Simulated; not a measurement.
# Structure of SiSe₂

SiSe₂ (space group Ibam, No. 72); a = 5.991 Å, b = 9.576 Å and c = 5.849 Å. The picture shows the structure after relaxing cell and atoms with r²SCAN with rVV10 dispersion.

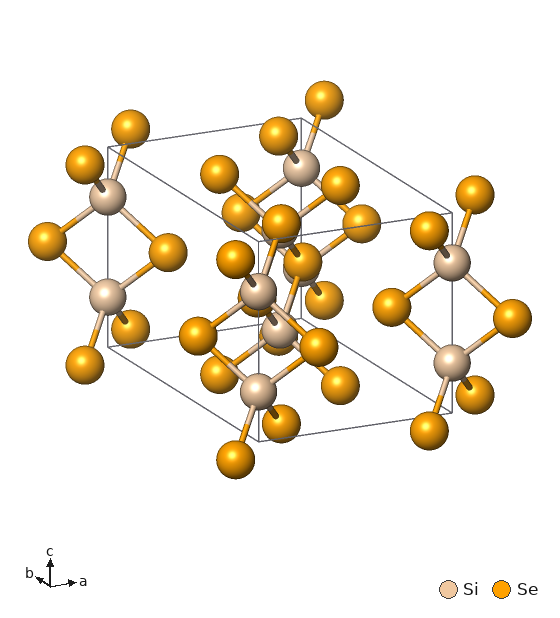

Thin lines mark the conventional cell. Atoms beyond the cell are drawn where they complete the neighbours of those inside.

## Read from the plot

1. By how many Se atoms is Si surrounded, and in which shape?
2. And seen from Se: to which atoms is it bound?
3. Which formula do these two numbers give?

## Answers

1. Four Se, at the corners of a distorted tetrahedron, 2.28 Å away.
2. To two Si.
3. Each Si has 4 bonds to Se and each Se has 2 to Si, so there are 4/2 = 2 Se for each Si: SiSe₂.

Cost of the run (cell relaxation, r2SCAN+rVV10, SiSe2, 6 atoms, k-mesh 6×6×6, cutoff 500 eV): 45 s of wall time on 8 threads of Arm Neoverse V2, shared host.
